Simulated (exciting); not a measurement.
HfN

The calculation's input:

```
import subprocess
import xml.etree.ElementTree as ET
from ase.io import read
from ase.units import Bohr

atoms = read("HfN.xyz")
rmt = {'Hf': 2.3, 'N': 1.45}  # bohr
tasks = """
<groundstate do="fromscratch" ngridk="10 10 10" rgkmax="6.5" gmaxvr="14" lmaxapw="10" lmaxmat="10" lmaxvr="8" stype="Fermi Dirac" swidth="0.00499791" nempty="14" ValenceRelativity="iora*" epsengy="1e-05" epspot="1e-05" maxscl="60" outputlevel="normal">
  <libxc exchange="XC_GGA_X_WC" correlation="XC_GGA_C_PBE"/>
</groundstate>
<properties>
  <bandstructure>
    <plot1d>
      <path steps="120">
        <point coord="0 0 0" label="G"/>
        <point coord="0.5 0 0.5" label="X"/>
        <point coord="0.5 0.25 0.75" label="W"/>
        <point coord="0.375 0.375 0.75" label="K"/>
        <point coord="0 0 0" label="G"/>
        <point coord="0.5 0.5 0.5" label="L"/>
        <point coord="0.625 0.25 0.625" label="U"/>
        <point coord="0.5 0.25 0.75" label="W"/>
        <point coord="0.5 0.5 0.5" label="L"/>
        <point coord="0.375 0.375 0.75" label="K" breakafter="true"/>
        <point coord="0.625 0.25 0.625" label="U"/>
        <point coord="0.5 0 0.5" label="X"/>
      </path>
    </plot1d>
  </bandstructure>
  <chargedensityplot>
    <plot3d>
      <box grid="16 16 16">
        <origin coord="0 0 0"/>
        <point coord="1 0 0"/>
        <point coord="0 1 0"/>
        <point coord="0 0 1"/>
      </box>
    </plot3d>
  </chargedensityplot>
  <elfplot>
    <plot3d>
      <box grid="16 16 16">
        <origin coord="0 0 0"/>
        <point coord="1 0 0"/>
        <point coord="0 1 0"/>
        <point coord="0 0 1"/>
      </box>
    </plot3d>
  </elfplot>
  <exccplot>
    <plot3d>
      <box grid="16 16 16">
        <origin coord="0 0 0"/>
        <point coord="1 0 0"/>
        <point coord="0 1 0"/>
        <point coord="0 0 1"/>
      </box>
    </plot3d>
  </exccplot>
  <TSvdW/>
</properties>
"""

root = ET.Element("input")
ET.SubElement(root, "title").text = "HfN"
structure = ET.SubElement(root, "structure", speciespath="./", tshift="false")
crystal = ET.SubElement(structure, "crystal", scale="1.0")
for vector in atoms.cell / Bohr:
    ET.SubElement(crystal, "basevect").text = " ".join(f"{x:.12f}" for x in vector)
symbols = atoms.get_chemical_symbols()
for element in dict.fromkeys(symbols):
    species = ET.SubElement(structure, "species", speciesfile=element + ".xml", rmt=str(rmt[element]))
    for symbol, position in zip(symbols, atoms.get_scaled_positions(wrap=False)):
        if symbol == element:
            ET.SubElement(species, "atom", coord=" ".join(f"{x:.12f}" for x in position))
root.extend(ET.fromstring("<tasks>" + tasks + "</tasks>"))
ET.indent(root)
ET.ElementTree(root).write("input.xml")
subprocess.run(["exciting_smp"], check=True)
```

Command:

```sh
OMP_NUM_THREADS=1 python run_exciting.py
```

Below, planes, directions and counts refer to the conventional cell (a = 4.51 Å, b = 4.51 Å, c = 4.51 Å, α = 90.00°, β = 90.00°, γ = 90.00°).

Space group Fm-3m.

Theory: Kohn-Sham DFT of a periodic cell, WC with TS, all-electron LAPW+lo, shipped species files (exciting).

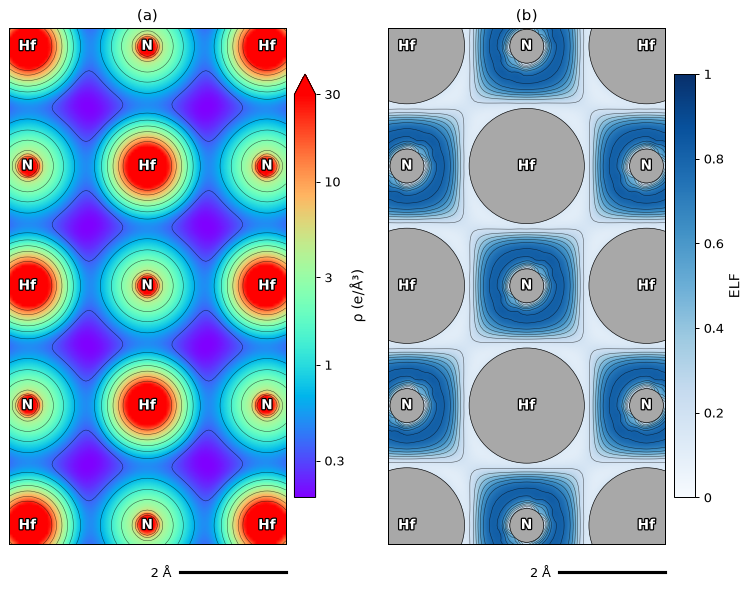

Figure 1. (a) electron density; (b) ELF on the (001) plane of the conventional cell. Grey discs cover the atomic cores in the ELF map.

> What do the fields say about this system?

The section cuts through Hf and N sites. Hf–N (2.26 Å): the density is about 0.5 e/Å³ at the midpoint; the ELF peaks at about 0.80 in the valence shell of N, 0.6 Å from its nucleus, and is about 0.15 at the midpoint; no shared electron pair shows on this line. Hf–Hf (3.19 Å): the density is about 0.19 e/Å³ at the midpoint; the ELF is about 0.15 at the midpoint: no shared electron pair shows on this line. Between the atoms the lowest density in this plane is 0.19 e/Å³.

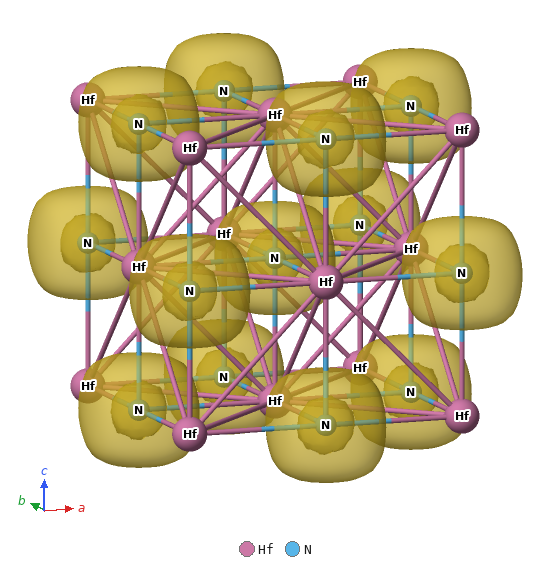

Figure 2. Isosurface of the electron localisation function at 0.6 (yellow), seen slightly off an axis. Only the valence region is drawn (cores and ρ < 0.01 e/Å³ removed). Sticks mark near contacts.

> What do the ELF domains correspond to?

The surface consists of four regions wrapped around N (the valence shell of each), counted in one cell of 8 atoms. Any copies at cell faces, edges or corners count once.

Timing: the exciting run behind this (2 atoms in its input) took 2.9 min of wall time on one thread of Arm Neoverse V1. The host was shared with other jobs.
